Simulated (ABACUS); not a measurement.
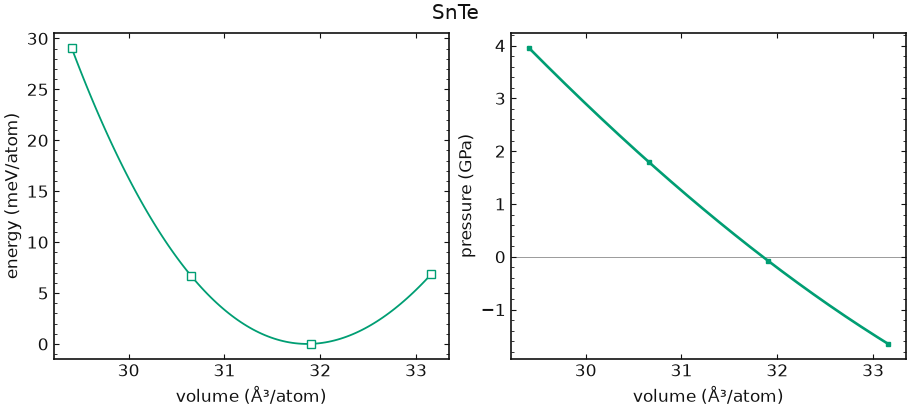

Energy and pressure against volume for SnTe, space group Fm-3m (No. 225).

A third-order Birch–Murnaghan fit gives V0 = 31.86 Å³/atom, B0 = 44.1 GPa and B′ = 3.0. The energy is 29.10 meV/atom at volume 29.40 Å³/atom and 6.85 meV/atom at 33.16 Å³/atom; the lowest computed point is at volume 31.91 Å³/atom (0.01 meV/atom), and no other minimum shows among the points. The pressure falls from 3.96 GPa at volume 29.40 Å³/atom to −1.65 GPa at 33.16 Å³/atom, and changes sign near 31.9 Å³/atom.

Calculation (ABACUS 3.10.1): DFT in plane waves or numerical atomic orbitals with pseudopotentials, no spin polarisation; energies at scaled volumes of the given cell, shape and fractions fixed, counted from the fit's minimum, third-order Birch-Murnaghan fit. Level: rSCAN.

k mesh 4×4×4; occupations Fermi–Dirac; smearing width 0.05 eV; potentials SG15 ONCV 1.2 PBE; wave cutoff 1306 eV; density cutoff 5225 eV; program settings basis pw.

Cell as given: a = 4.456 Å, b = 4.456 Å, c = 4.456 Å, α = 60.00°, β = 60.00°, γ = 60.00°; 2 atoms.

Note: coarse k mesh.

Time and hardware: 4 of the runs behind this (rSCAN equation of state; inputs of 2 atoms) needed 36 to 39 s of wall time each, on 4 MPI ranks of Intel Xeon Platinum 8259CL (Skylake/Cascade Lake). The hosts were shared, so the times are rough.
